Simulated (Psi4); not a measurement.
# H2 (SMILES [H][H]) at HF/STO-3G

What is the vertical electron affinity of H2 at HF/STO-3G? 

The calculation is run with Psi4 1.11.

1 further run of the same task is left out (set aside as unsound or not needed).

**What is known from experiment.**

H₂ is two protons held by a single σ bond made of one electron pair, and its light nuclei make zero-point motion and isotopic mass matter in almost every measured energy. Coulomb explosion imaging of a supersonic jet gives an equilibrium distance of 1.34 a.u., from a Morse fit to the measured potential [9]. This is unusually short against the accepted value of about 1.4 a.u. and is a poor test of a calculated bond length.

The strength of the bond has been measured very precisely in D₂. Laser spectroscopy of a supersonic beam gives an adiabatic ionization energy of 124745.39374 ± 0.00003 cm⁻¹ between rovibrational ground levels, and a thermochemical cycle then gives D₀ = 36748.36228 ± 0.00003 cm⁻¹ for the centroid of the N = 0 level [5]. The static well depth of D₂ is greater than D₀ by the zero-point energy, roughly 0.19 eV. The static adiabatic ionization energy lies above the measured one by roughly 0.09 eV, because the ion is more weakly bound and has less zero-point energy.

Rotation of H₂ appears in the Raman spectrum of para-enriched gas at about 3 bar and room temperature, with lines at 355 (J = 0→2), 586 (1→3), 812 (2→4) and 1032 cm⁻¹ (3→5) [6]. High in the ground-state well, the v = 11 levels of H₂ with J = 1, 3, 4 and 5 lie at 32937.7554 ± 0.0016, 33186.4791 ± 0.0016, 33380.1025 ± 0.0033 and 33615.5371 ± 0.0018 cm⁻¹ above v = 0, J = 0; they were extracted from two-photon EF–X transitions using known EF level energies [7]. They test the anharmonic part of the potential, not a harmonic frequency.

Electronic excitation weakens the bond. In VUV absorption of D₂, the B state has its v = 0 and v = 1 levels (J = 0) at 90633.47 and 91575.79 cm⁻¹ above the ground level, each ± 0.03 cm⁻¹ [4], a much smaller vibrational spacing than in the ground state. The C ¹Πᵤ⁻ level with v = 0, J = 1 lies at 99424.672 ± 0.006 cm⁻¹, an earlier laser value quoted in [4]. The Q(1) line of the D–X (0,0) band of D₂ is at 113162.66 ± 0.06 cm⁻¹ [8].

Electron energy loss shows broader envelopes. Fits averaged over beam energies of 14–25 keV put the main excitation peak at 12.67 ± 0.02 eV in H₂ and 12.80 ± 0.04 eV in D₂, for gas at about 30 K [2]. A fit with three excitation peaks at 18.6 keV, on gas with 96 % D₂, gives 11.793 ± 0.020, 12.730 ± 0.005 and 14.875 ± 0.011 eV [3]. The two D₂ values near 12.8 eV are not the same quantity: the first is the only excitation peak in its fit, the second is one of three.

The closed shell interacts only weakly with rare gases. At room temperature, the second virial coefficient of the deuteron shielding of dilute D₂, after subtraction of an estimated bulk susceptibility term, is −0.55 ± 0.20 in He, 0.27 ± 0.09 in Ne and −3.78 ± 0.62 ppm mL/mol in Ar [1]. The Ne value is a small difference of two large terms and is opposite in sign to the calculated −0.38 ppm mL/mol, so its sign is not secure.

Sources

[1] "Weak intermolecular interactions in gas-phase NMR" (2011, arXiv:1107.5261)
[2] "Electron scattering on hydrogen and deuterium molecules at 14-25 keV by the "Troitsk nu-mass" experiment" (2016, arXiv:1603.04243)
[3] "Precision measurement of the electron energy-loss function in tritium and deuterium gas for the KATRIN experiment" (2021, arXiv:2105.06930)
[4] "VUV Fourier-transform absorption study of the Lyman and Werner bands in D2" (2012, arXiv:1204.3024)
[5] "Improved Ionization and Dissociation Energies of the Deuterium Molecule" (2022, arXiv:2202.00532)
[6] "Reconversion of Parahydrogen Gas in Surfactant-Coated Glass NMR Tubes" (2023, doi:10.3390/molecules28052329)
[7] "Precision measurements and test of molecular theory in highly excited vibrational states of H2 (v = 11)" (2016, doi:10.1007/s00340-016-6570-1)
[8] "VUV Spectroscopic Study of the D^1\Pi State of Molecular Deuterium" (2013, arXiv:1301.0415)
[9] "Determination of the He-He, Ne-Ne, Ar-Ar, and H$_{2}$ interaction potential by wave function imaging" (2018, arXiv:1802.02787)

This is context; the session makes no direct comparison.

## 1. The system as given

The species is H2 (2 atoms), meant as a singlet with charge 0. SMILES: `[H][H]`. The shape is that of a PBE0-D4/def2-TZVP optimisation.

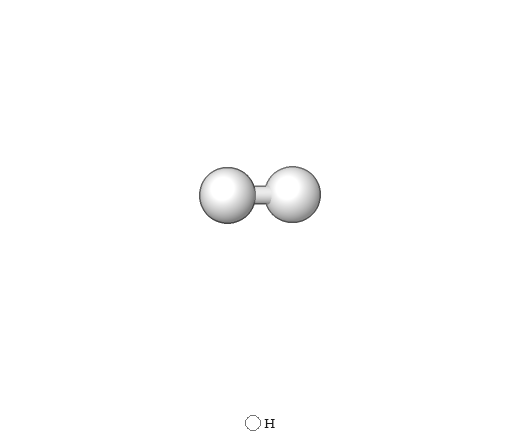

The structure, seen from a chosen angle (hydrogen white).

## 2. Energy and forces at HF/STO-3G

The input, job.json:

```json
{
 "schema_name": "qcschema_input",
 "schema_version": 1,
 "molecule": {
  "schema_name": "qcschema_molecule",
  "schema_version": 2,
  "symbols": ["H", "H"],
  "geometry": [0.60338955, -0.18746083, 0.31274967, -0.60338955, 0.18746083, -0.31274967],
  "molecular_charge": 0,
  "molecular_multiplicity": 1,
  "fix_symmetry": "c1",
  "fix_com": true,
  "fix_orientation": true
 },
 "driver": "gradient",
 "model": {
  "method": "hf",
  "basis": "STO-3G"
 },
 "keywords": {
  "puream": true,
  "e_convergence": 1e-09,
  "d_convergence": 1e-08,
  "scf_type": "pk",
  "scf_properties": ["MULLIKEN_CHARGES", "WIBERG_LOWDIN_INDICES", "MAYER_INDICES"]
 }
}
```

Run with:

```
psi4 --qcschema job.json -n 1 --memory 1600MB
```

stdout:

```text
[...]
  Running in c1 symmetry.
[...]
  Nuclear repulsion =    0.709214244738328
[...]
  Multiplicity = 1
[...]
  Nalpha       = 1
  Nbeta        = 1
[...]
    Number of basis functions: 2
[...]
   @RHF iter   1:    -1.11640556861204   -3.99872e-01   0.00000e+00 DIIS
   @RHF iter   2:    -1.11640556861204    0.00000e+00   0.00000e+00 DIIS
[...]
    Orbital Energies [Eh]
    ---------------------
    Doubly Occupied:
       1A     -0.576018
    Virtual:
       2A      0.664830
    Final Occupation by Irrep:
              A
    DOCC [     1 ]
    NA   [     1 ]
    NB   [     1 ]
  @RHF Final Energy:    -1.11640556861204
   => Energetics <=
    Nuclear Repulsion Energy =              0.7092142447383281
    One-Electron Energy =                  -2.4992030465378585
    Two-Electron Energy =                   0.6735832331874924
    Total Energy =                         -1.1164055686120382
[...]
 Multipole Moments:
 ------------------------------------------------------------------------------------
     Multipole            Electronic (a.u.)      Nuclear  (a.u.)        Total (a.u.)
 ------------------------------------------------------------------------------------
 L = 1.  Multiply by 2.5417464519 to convert [e a0] to [Debye]
 Dipole X            :          0.0000000            0.0000000            0.0000000
 Dipole Y            :         -0.0000000            0.0000000           -0.0000000
 Dipole Z            :          0.0000000            0.0000000            0.0000000
 Magnitude           :                                                    0.0000000
[...]
  Mulliken Charges: (a.u.)
   Center  Symbol    Alpha    Beta     Spin     Total
       1     H     0.50000  0.50000  0.00000  0.00000
       2     H     0.50000  0.50000  0.00000  0.00000
   Total alpha =  1.00000, Total beta =  1.00000, Total charge =  0.00000
  Mayer Bond Indices:
[...]
  -Total Gradient:
     Atom            X                  Y                   Z
    ------   -----------------  -----------------  -----------------
       1        0.028417369994    -0.008828697423     0.014729328819
       2       -0.028417369994     0.008828697423    -0.014729328819
[...]
```

The result, in JSON:

```text
{
 "driver": "gradient",
 "model": {
  "method": "hf",
  "basis": "STO-3G"
 },
 "success": true,
 "return_result": [0.02841736999358402, -0.008828697423437823, 0.014729328818772536, -0.02841736999358402, 0.008828697423437823, -0.014729328818772675],
 "properties": {
  "calcinfo_nbasis": 2,
  "calcinfo_nmo": 2,
  "calcinfo_nalpha": 1,
  "calcinfo_nbeta": 1,
  "calcinfo_natom": 2,
  "nuclear_repulsion_energy": 0.7092142447383281,
  "return_energy": -1.1164055686120382,
  "return_gradient": [0.02841736999358402, -0.008828697423437823, 0.014729328818772536, -0.02841736999358402, 0.008828697423437823, -0.014729328818772675],
  "scf_one_electron_energy": -2.4992030465378585,
  "scf_two_electron_energy": 0.6735832331874924,
  "scf_dipole_moment": [3.3306690738754696e-16, -1.1102230246251565e-16, 1.6653345369377348e-16],
  "scf_total_energy": -1.1164055686120382,
  "scf_total_gradient": [0.02841736999358402, -0.008828697423437823, 0.014729328818772536, -0.02841736999358402, 0.008828697423437823, -0.014729328818772675],
  "scf_iterations": 2
 }
}
```

It took 1.3 s on 1 thread of Intel Xeon 6975P-C (Granite Rapids), shared host; peak memory 0.14 GiB.

## 3. The doublet anion, same level

The input, h2.json:

```json
{
  "schema_name": "qcschema_input",
  "schema_version": 1,
  "molecule": {
    "schema_name": "qcschema_molecule",
    "schema_version": 2,
    "symbols": ["H", "H"],
    "geometry": [0.60338955, -0.18746083, 0.31274967, -0.60338955, 0.18746083, -0.31274967],
    "molecular_charge": -1,
    "molecular_multiplicity": 2,
    "fix_symmetry": "c1",
    "fix_com": true,
    "fix_orientation": true
  },
  "driver": "gradient",
  "model": {
    "method": "scf",
    "basis": "STO-3G"
  },
  "keywords": {
    "reference": "uhf",
    "puream": true,
    "e_convergence": 1e-09,
    "d_convergence": 1e-08,
    "scf_type": "pk",
    "maxiter": 200,
    "scf_properties": ["MAYER_INDICES", "LOWDIN_CHARGES", "MULLIKEN_CHARGES"]
  }
}
```

Run with:

```
psi4 --qcschema h2.json -n 1 --memory 1600MB
```

stdout:

```text
[...]
  Running in c1 symmetry.
[...]
  Nuclear repulsion =    0.709214244738328
[...]
  Multiplicity = 2
[...]
  Nalpha       = 2
  Nbeta        = 1
[...]
    Number of basis functions: 2
[...]
   @UHF iter   1:    -0.45157510592930    2.64959e-01   5.51517e-17 DIIS
   @UHF iter   2:    -0.45157510592930   -4.44089e-16   1.19495e-16 DIIS
[...]
   @S^2 Observed:                7.500000000E-01
[...]
    Orbital Energies [Eh]
    ---------------------
    Alpha Occupied:
       1A     -0.094929     2A      0.664830
    Alpha Virtual:
    Beta Occupied:
       1A      0.086626
    Beta Virtual:
       2A      1.361352
[...]
  @UHF Final Energy:    -0.45157510592930
   => Energetics <=
    Nuclear Repulsion Energy =              0.7092142447383281
    One-Electron Energy =                  -2.9781069017084851
    Two-Electron Energy =                   1.8173175510408583
    Total Energy =                         -0.4515751059292987
  UHF NO Occupations:
  HONO-1 :    1  A 2.0000000
  HONO-0 :    2  A 1.0000000
[...]
 Multipole Moments:
 ------------------------------------------------------------------------------------
     Multipole            Electronic (a.u.)      Nuclear  (a.u.)        Total (a.u.)
 ------------------------------------------------------------------------------------
 L = 1.  Multiply by 2.5417464519 to convert [e a0] to [Debye]
 Dipole X            :         -0.0000000            0.0000000           -0.0000000
 Dipole Y            :          0.0000000            0.0000000            0.0000000
 Dipole Z            :         -0.0000000            0.0000000           -0.0000000
 Magnitude           :                                                    0.0000000
[...]
  Mulliken Charges: (a.u.)
   Center  Symbol    Alpha    Beta     Spin     Total
       1     H     1.00000  0.50000  0.50000 -0.50000
       2     H     1.00000  0.50000  0.50000 -0.50000
   Total alpha =  2.00000, Total beta =  1.00000, Total charge = -1.00000
  Lowdin Charges: (a.u.)
   Center  Symbol    Alpha    Beta     Spin     Total
       1     H     1.00000  0.50000  0.50000 -0.50000
       2     H     1.00000  0.50000  0.50000 -0.50000
  Total alpha =  2.00000, Total beta =  1.00000, Total charge = -1.00000
[...]
  -Total Gradient:
     Atom            X                  Y                   Z
    ------   -----------------  -----------------  -----------------
       1       -0.434007941501     0.134837417951    -0.224955570546
       2        0.434007941501    -0.134837417951     0.224955570546
[...]
```

The result, in JSON:

```text
{
 "driver": "gradient",
 "model": {
  "method": "scf",
  "basis": "STO-3G"
 },
 "success": true,
 "return_result": [-0.4340079415014373, 0.1348374179507271, -0.22495557054634768, 0.4340079415014371, -0.13483741795072707, 0.22495557054634763],
 "properties": {
  "calcinfo_nbasis": 2,
  "calcinfo_nmo": 2,
  "calcinfo_nalpha": 2,
  "calcinfo_nbeta": 1,
  "calcinfo_natom": 2,
  "nuclear_repulsion_energy": 0.7092142447383281,
  "return_energy": -0.4515751059292987,
  "return_gradient": [-0.4340079415014373, 0.1348374179507271, -0.22495557054634768, 0.4340079415014371, -0.13483741795072707, 0.22495557054634763],
  "scf_one_electron_energy": -2.978106901708485,
  "scf_two_electron_energy": 1.8173175510408583,
  "scf_dipole_moment": [-1.6653345369377348e-16, 0.0, -8.326672684688674e-17],
  "scf_total_energy": -0.4515751059292987,
  "scf_total_gradient": [-0.4340079415014373, 0.1348374179507271, -0.22495557054634768, 0.4340079415014371, -0.13483741795072707, 0.22495557054634763],
  "scf_iterations": 2
 }
}
```

Wall time 1.1 s (1 thread of Intel Xeon 6975P-C (Granite Rapids), shared host); peak memory 0.14 GiB.

## 4. What came out

At HF/STO-3G:

| quantity | value |
| --- | --- |
| singlet H2: total energy | -1.11641 Eh |
| singlet H2: dipole moment | 0.00 D |
| singlet H2: HOMO energy | -15.67 eV |
| singlet H2: LUMO energy | 18.09 eV |
| singlet H2: HOMO–LUMO gap | 33.77 eV |
| singlet H2: largest force on an atom | 1.707 eV/Å |
| doublet anion: total energy | -0.45158 Eh |
| doublet anion: HOMO energy (highest over α and β) | 18.09 eV |
| doublet anion: LUMO energy (lowest over α and β) | 37.04 eV |
| doublet anion: ⟨S²⟩ | 0.750 |
| doublet anion: largest force on an atom | 26.076 eV/Å |
| vertical electron affinity (to the doublet anion) | -18.091 eV |

In words: The anion lies 18.09 eV (1746 kJ/mol) above the neutral: the electron isn't bound at this level, and such a value depends on the basis. Without diffuse functions anions come out too high. Hartree–Fock misses the correlation that binds many anions. The largest force (singlet H2) is 1.71 eV/Å: the shape isn't a stationary point for this species at this level. In a minimal basis such a difference can be off by several eV, whatever the method. The HOMO (doublet anion) lies at positive energy, 18.09 eV: the electron is unbound at this level or held by a compact basis; values depend on the basis.
